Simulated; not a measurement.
## Run report: C₂H₈AlBO, molecular dynamics (part 1 of 3)

System: C₂H₈AlBO, SMILES [BH2][AlH][CH2]CO.
Method: RKS BLYP-d3bj/6-31G*.

The geometry comes from this level: PBE0-D4/def2-TZVP. Figures and captions count atoms from 1; the log counts them from 0 in places.

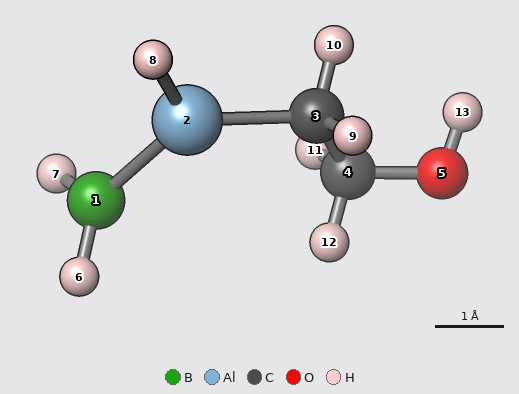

Figure 1. The input geometry (ball-and-stick view, seen at a tilt; atoms are numbered from 1 in the order of the input). Sticks mark near contacts.

The input
```yaml
crystal:
  periodic: [false, false, false]
  atoms:
    - {symbol: B, position_ang: [-2.500836, 0.851425, 0.255859]}
    - {symbol: Al, position_ang: [-0.728920, 0.444600, 1.344722]}
    - {symbol: C, position_ang: [0.900170, -0.268229, 0.492210]}
    - {symbol: C, position_ang: [0.838401, -0.492151, -1.003796]}
    - {symbol: O, position_ang: [1.987414, -1.122132, -1.540540]}
    - {symbol: H, position_ang: [-3.364175, 0.035882, 0.078707]}
    - {symbol: H, position_ang: [-2.731374, 1.921718, -0.237653]}
    - {symbol: H, position_ang: [-0.668439, 0.707472, 2.918471]}
    - {symbol: H, position_ang: [1.148028, -1.211773, 0.997905]}
    - {symbol: H, position_ang: [1.721766, 0.419854, 0.741942]}
    - {symbol: H, position_ang: [0.652294, 0.461586, -1.520935]}
    - {symbol: H, position_ang: [0.008500, -1.156354, -1.261878]}
    - {symbol: H, position_ang: [2.757670, -0.626499, -1.250213]}
basis:
  gaussian: {orbitals: "6-31G*"}
hamiltonian: {xc: {name: BLYP}, dispersion: d3bj}
md: {timestep: 1 fs, n_steps: 30, ensemble: nve, temperature: 500, initial_velocities: maxwell_boltzmann, seed: 389}
```

Command:
```bash
dft run in.yaml --threads 4 --pin off --events-out ev --progress --plain --max-ram 10444MiB
```

The program's output
```
Functional definition: BLYP
  name "BLYP"
  cite "Becke, Phys. Rev. A 38, 3098 (1988) doi:10.1103/PhysRevA.38.3098"
  cite "Lee, Yang & Parr, Phys. Rev. B 37, 785 (1988) doi:10.1103/PhysRevB.37.785"
  parameter beta = 0.0042
  parameter a = 0.04918
  parameter b = 0.132
  parameter c = 0.2533
  parameter d = 0.349
  exchange = b88_x(beta = beta)
  correlation = lyp_c(a = a, b = b, c = c, d = d)
1174 factors; their error is unknown
mean field evaluation 1: about -11508.5727 eV, gradient 6.9e1 eV
mean field evaluation 2: about -11395.3132 eV, gradient 1.9e2 eV
mean field evaluation 4: about -11519.5094 eV, gradient 1.3e1 eV
mean field evaluation 8: about -11519.8868 eV, gradient 1.1e-1 eV
mean field evaluation 16: about -11519.8180 eV, gradient 2.5e-3 eV
mean field -11519.81803537 eV, -423.3455043866 hartree, gradient 2.1e-5 eV, S^2 0.000000; 0 other end points of the search recorded, 0 dependent functions left out
the calculation of the forces begins
reference -11519.81841117 eV, -423.3455181970 hartree; 23, 23 occupied and 72, 72 virtual orbitals, 1174 factors
md step     0: t =     0.00 fs  T =   500.0 K  F+E_penalty+E_count = -11520.31978819 eV  E_kin = 0.710930 eV  conserved = -11519.60885819 eV  (29 SCF iters)
these checks for a lower state are left out or cut short: starts, cluster_reference, orbital_swaps, neighbouring_geometries, increment
1174 factors; their error is unknown
mean field -11519.78438274 eV, -423.3442676755 hartree, gradient 2.6e-5 eV, S^2 0.000000; 0 other end points of the search recorded, 0 dependent functions left out
the calculation of the forces begins
reference -11519.78475915 eV, -423.3442815082 hartree; 23, 23 occupied and 72, 72 virtual orbitals, 1174 factors
md step     1: t =     1.00 fs  T =   478.3 K  F+E_penalty+E_count = -11520.28599624 eV  E_kin = 0.680116 eV  conserved = -11519.60587989 eV  (31 SCF iters, 3 dispersion substeps)
[... from here on the SCF iterations and repeated set-up lines of each step are left out, up to the last step ...]
md step     2: t =     2.00 fs  T =   425.0 K  F+E_penalty+E_count = -11520.20655006 eV  E_kin = 0.604322 eV  conserved = -11519.60222836 eV  (31 SCF iters, 3 dispersion substeps)
md step     3: t =     3.00 fs  T =   374.8 K  F+E_penalty+E_count = -11520.13411853 eV  E_kin = 0.532895 eV  conserved = -11519.60122340 eV  (32 SCF iters, 3 dispersion substeps)
md step     4: t =     4.00 fs  T =   339.4 K  F+E_penalty+E_count = -11520.08486366 eV  E_kin = 0.482562 eV  conserved = -11519.60230180 eV  (32 SCF iters, 3 dispersion substeps)
md step     5: t =     5.00 fs  T =   310.6 K  F+E_penalty+E_count = -11520.04472460 eV  E_kin = 0.441573 eV  conserved = -11519.60315169 eV  (32 SCF iters, 3 dispersion substeps)
md step     6: t =     6.00 fs  T =   279.5 K  F+E_penalty+E_count = -11520.00053886 eV  E_kin = 0.397366 eV  conserved = -11519.60317265 eV  (32 SCF iters, 3 dispersion substeps)
md step     7: t =     7.00 fs  T =   245.3 K  F+E_penalty+E_count = -11519.95137413 eV  E_kin = 0.348844 eV  conserved = -11519.60252971 eV  (32 SCF iters, 3 dispersion substeps)
md step     8: t =     8.00 fs  T =   216.4 K  F+E_penalty+E_count = -11519.90855379 eV  E_kin = 0.307722 eV  conserved = -11519.60083190 eV  (32 SCF iters, 3 dispersion substeps)
md step     9: t =     9.00 fs  T =   210.8 K  F+E_penalty+E_count = -11519.89889851 eV  E_kin = 0.299737 eV  conserved = -11519.59916133 eV  (32 SCF iters, 3 dispersion substeps)
md step    10: t =    10.00 fs  T =   242.6 K  F+E_penalty+E_count = -11519.94558291 eV  E_kin = 0.344978 eV  conserved = -11519.60060495 eV  (32 SCF iters, 3 dispersion substeps)
md step    11: t =    11.00 fs  T =   295.8 K  F+E_penalty+E_count = -11520.02560018 eV  E_kin = 0.420595 eV  conserved = -11519.60500505 eV  (32 SCF iters, 3 dispersion substeps)
md step    12: t =    12.00 fs  T =   328.6 K  F+E_penalty+E_count = -11520.07480529 eV  E_kin = 0.467285 eV  conserved = -11519.60751999 eV  (32 SCF iters, 3 dispersion substeps)
md step    13: t =    13.00 fs  T =   316.4 K  F+E_penalty+E_count = -11520.05574013 eV  E_kin = 0.449836 eV  conserved = -11519.60590417 eV  (32 SCF iters, 3 dispersion substeps)
md step    14: t =    14.00 fs  T =   274.5 K  F+E_penalty+E_count = -11519.99253976 eV  E_kin = 0.390328 eV  conserved = -11519.60221175 eV  (32 SCF iters, 3 dispersion substeps)
md step    15: t =    15.00 fs  T =   240.7 K  F+E_penalty+E_count = -11519.94188519 eV  E_kin = 0.342295 eV  conserved = -11519.59959032 eV  (32 SCF iters, 3 dispersion substeps)
md step    16: t =    16.00 fs  T =   239.9 K  F+E_penalty+E_count = -11519.94207225 eV  E_kin = 0.341142 eV  conserved = -11519.60093035 eV  (32 SCF iters, 3 dispersion substeps)
md step    17: t =    17.00 fs  T =   258.7 K  F+E_penalty+E_count = -11519.97271366 eV  E_kin = 0.367893 eV  conserved = -11519.60482094 eV  (32 SCF iters, 3 dispersion substeps)
md step    18: t =    18.00 fs  T =   262.3 K  F+E_penalty+E_count = -11519.97867586 eV  E_kin = 0.372887 eV  conserved = -11519.60578914 eV  (31 SCF iters, 3 dispersion substeps)
md step    19: t =    19.00 fs  T =   241.6 K  F+E_penalty+E_count = -11519.94619104 eV  E_kin = 0.343481 eV  conserved = -11519.60271050 eV  (32 SCF iters, 3 dispersion substeps)
md step    20: t =    20.00 fs  T =   223.1 K  F+E_penalty+E_count = -11519.91782349 eV  E_kin = 0.317259 eV  conserved = -11519.60056479 eV  (32 SCF iters, 3 dispersion substeps)
md step    21: t =    21.00 fs  T =   227.1 K  F+E_penalty+E_count = -11519.92466293 eV  E_kin = 0.322922 eV  conserved = -11519.60174078 eV  (32 SCF iters, 3 dispersion substeps)
md step    22: t =    22.00 fs  T =   244.9 K  F+E_penalty+E_count = -11519.95162946 eV  E_kin = 0.348241 eV  conserved = -11519.60338859 eV  (32 SCF iters, 3 dispersion substeps)
md step    23: t =    23.00 fs  T =   261.5 K  F+E_penalty+E_count = -11519.97511893 eV  E_kin = 0.371791 eV  conserved = -11519.60332803 eV  (32 SCF iters, 3 dispersion substeps)
md step    24: t =    24.00 fs  T =   275.7 K  F+E_penalty+E_count = -11519.99474822 eV  E_kin = 0.392028 eV  conserved = -11519.60272063 eV  (32 SCF iters, 3 dispersion substeps)
md step    25: t =    25.00 fs  T =   291.4 K  F+E_penalty+E_count = -11520.01789348 eV  E_kin = 0.414323 eV  conserved = -11519.60357046 eV  (32 SCF iters, 3 dispersion substeps)
md step    26: t =    26.00 fs  T =   300.6 K  F+E_penalty+E_count = -11520.03244293 eV  E_kin = 0.427345 eV  conserved = -11519.60509756 eV  (32 SCF iters, 3 dispersion substeps)
md step    27: t =    27.00 fs  T =   291.6 K  F+E_penalty+E_count = -11520.01898496 eV  E_kin = 0.414684 eV  conserved = -11519.60430095 eV  (32 SCF iters, 3 dispersion substeps)
md step    28: t =    28.00 fs  T =   273.7 K  F+E_penalty+E_count = -11519.99088915 eV  E_kin = 0.389145 eV  conserved = -11519.60174444 eV  (32 SCF iters, 3 dispersion substeps)
md step    29: t =    29.00 fs  T =   267.9 K  F+E_penalty+E_count = -11519.98318880 eV  E_kin = 0.380962 eV  conserved = -11519.60222636 eV  (32 SCF iters, 3 dispersion substeps)
these checks for a lower state are left out or cut short: starts, cluster_reference, orbital_swaps, neighbouring_geometries, increment
1174 factors; their error is unknown
mean field -11519.49160361 eV, -423.3335082408 hartree, gradient 8.3e-6 eV, S^2 0.000000; 0 other end points of the search recorded, 0 dependent functions left out
the calculation of the forces begins
reference -11519.49198309 eV, -423.3335221864 hartree; 23, 23 occupied and 72, 72 virtual orbitals, 1174 factors
1174 factors; their error is unknown
mean field evaluation 256: about -11405.7120 eV, gradient 1.9e2 eV
mean field -11519.49160361 eV, -423.3335082408 hartree, gradient 2.5e-5 eV, S^2 0.000000; 1 other end points of the search recorded, 0 dependent functions left out
the calculation of the forces begins
reference -11519.49198309 eV, -423.3335221864 hartree; 23, 23 occupied and 72, 72 virtual orbitals, 1174 factors
md step    30: t =    30.00 fs  T =   271.1 K  F+E_penalty+E_count = -11519.99016150 eV  E_kin = 0.385523 eV  conserved = -11519.60463899 eV  (30 SCF iters, 3 dispersion substeps)
```

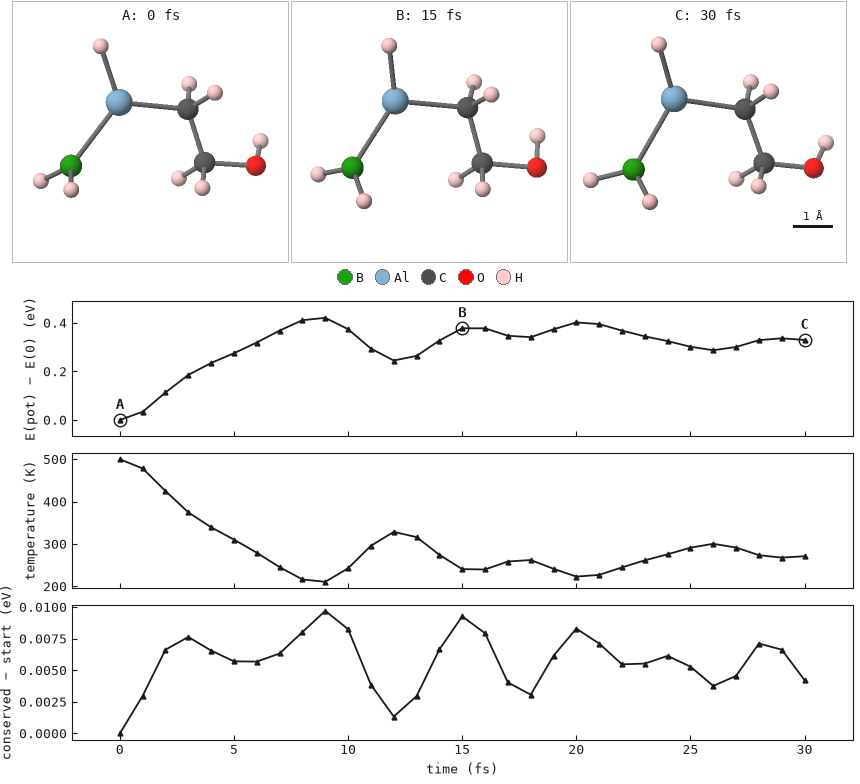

Figure 2. Frames of the molecular dynamics (ball-and-stick, seen at a tilt) above the curves, on which the letters mark them. The trajectory kept here has 31 frames over 30 fs. The temperature starts at 500 K, ranges from 211 to 500 K and averages 261 K over the second half. The potential energy ends 0.330 eV above its first value. The conserved quantity stays within 0.0097 eV. After an unweighted best fit of the last frame on the first, the root-mean-square displacement is 0.25 Å, and H6 has moved furthest (0.65 Å).

```
Total energy: -11519.99054097 eV, -423.3518438508 hartree
Atom 0 at    -2.428944     0.792623     0.132848 Å, force    -0.002759     0.876872     1.041116 eV/Å
Atom 1 at    -0.741153     0.505482     1.451252 Å, force     0.077478    -0.389967    -1.133821 eV/Å
Atom 2 at     0.884679    -0.258097     0.493649 Å, force     0.624598    -0.805750     1.181177 eV/Å
Atom 3 at     0.852329    -0.525380    -1.028804 Å, force    -0.581096     1.999781     1.148087 eV/Å
Atom 4 at     1.960300    -1.122442    -1.611795 Å, force     0.130589    -1.788351    -1.145346 eV/Å
Atom 5 at    -2.888433    -0.087830    -0.472759 Å, force    -0.219885    -0.998322    -0.603379 eV/Å
Atom 6 at    -3.107302     1.782302    -0.006554 Å, force     0.265975     0.187805    -0.056669 eV/Å
Atom 7 at    -0.763518     0.557777     3.039003 Å, force     0.048806     0.057722     0.185965 eV/Å
Atom 8 at     1.077319    -1.238884     1.065019 Å, force    -0.242905     0.676347    -0.585969 eV/Å
Atom 9 at     1.787718     0.326195     0.772483 Å, force    -0.016106     0.165934    -0.134956 eV/Å
Atom 10 at     0.617463     0.445717    -1.522147 Å, force     0.086565     0.135612    -0.082701 eV/Å
Atom 11 at    -0.021459    -1.128731    -1.207928 Å, force    -0.437836    -0.872725    -0.477823 eV/Å
Atom 12 at     2.827931    -0.823558    -1.321309 Å, force     0.266577     0.755041     0.664318 eV/Å
Dipole moment:     0.147793     0.203948     0.183670 e Å
```

Trajectory as extended XYZ (Å, eV, eV/Å), 31 frames, from step=0 to step=30
```
13
Properties=species:S:1:pos:R:3:forces:R:3 step=0 time_fs=0.0 energy=-11520.31979 temperature=500.0
B    -2.5008    0.8514    0.2559    0.0824  -0.0129   0.0884
Al   -0.7289    0.4446    1.3447   -0.2726   0.1029   0.0054
C     0.9002   -0.2682    0.4922   -0.0760   0.0596   0.3023
C     0.8384   -0.4922   -1.0038   -0.2461   0.1856  -0.0933
O     1.9874   -1.1221   -1.5405   -0.0627  -1.0301  -0.6364
H    -3.3642    0.0359    0.0787   -0.1113  -0.0917  -0.0413
H    -2.7314    1.9217   -0.2377   -0.0412   0.1238  -0.0736
H    -0.6684    0.7075    2.9185    0.0218   0.0226   0.1733
H     1.1480   -1.2118    0.9979    0.1035  -0.2828   0.1391
H     1.7218    0.4199    0.7419    0.2685   0.1922   0.0738
H     0.6523    0.4616   -1.5209   -0.1397   0.3721  -0.1512
H     0.0085   -1.1564   -1.2619   -0.2532  -0.1968  -0.0896
H     2.7577   -0.6265   -1.2502    0.7264   0.5555   0.3032
13
Properties=species:S:1:pos:R:3:forces:R:3 step=1 time_fs=1.0 energy=-11520.28600 temperature=478.3
B    -2.4983    0.8444    0.2574    0.5423   0.4860   0.1151
Al   -0.7317    0.4494    1.3466   -0.1339   0.0468   0.2350
C     0.9055   -0.2713    0.4908   -0.1773   0.7076   0.2858
C     0.8310   -0.4926   -1.0040   -0.3435   0.1718  -0.3051
O     1.9935   -1.1231   -1.5445   -0.8184  -1.1188  -0.7216
H    -3.3376    0.0670    0.0256   -0.6567  -0.7653  -0.1076
H    -2.7434    1.9052   -0.2375    0.0371   0.3212  -0.0639
H    -0.6539    0.6842    2.9427   -0.0056   0.0090  -0.0562
H     1.1340   -1.1968    1.0070    0.1961  -0.7401   0.2970
H     1.7321    0.4152    0.7604    0.0980   0.0702  -0.0730
H     0.6388    0.4752   -1.5217   -0.0250  -0.0116   0.0069
H    -0.0363   -1.1512   -1.2460    0.4272   0.0771  -0.0638
H     2.7650   -0.6429   -1.2488    0.8596   0.7460   0.4514
13
Properties=species:S:1:pos:R:3:forces:R:3 step=2 time_fs=2.0 energy=-11520.20655 temperature=425.0
B    -2.4953    0.8377    0.2590    0.8157   0.8539   0.1306
Al   -0.7345    0.4542    1.3486    0.0038  -0.0199   0.4566
C     0.9106   -0.2738    0.4896   -0.2039   1.1267   0.3618
C     0.8234   -0.4929   -1.0045   -0.3645   0.2243  -0.4318
O     1.9991   -1.1246   -1.5489   -0.9811  -0.8801  -0.6114
H    -3.3172    0.0907   -0.0285   -1.0156  -1.2518  -0.1936
H    -2.7552    1.8917   -0.2380    0.1159   0.4642  -0.0230
H    -0.6393    0.6610    2.9665   -0.0377   0.0048  -0.2715
H     1.1218   -1.1890    1.0189    0.2235  -0.9567   0.3398
H     1.7435    0.4113    0.7782   -0.0824  -0.0659  -0.2234
H     0.6251    0.4887   -1.5223    0.0837  -0.3595   0.1454
H    -0.0771   -1.1453   -1.2307    0.9717   0.2576  -0.0712
H     2.7805   -0.6521   -1.2431    0.4710   0.6022   0.3917
```

The run behind this (13 atoms in its input) took 20 s of wall time on 4 threads of Intel Xeon Platinum 8488C. The host was shared with other jobs. The program was a development build.
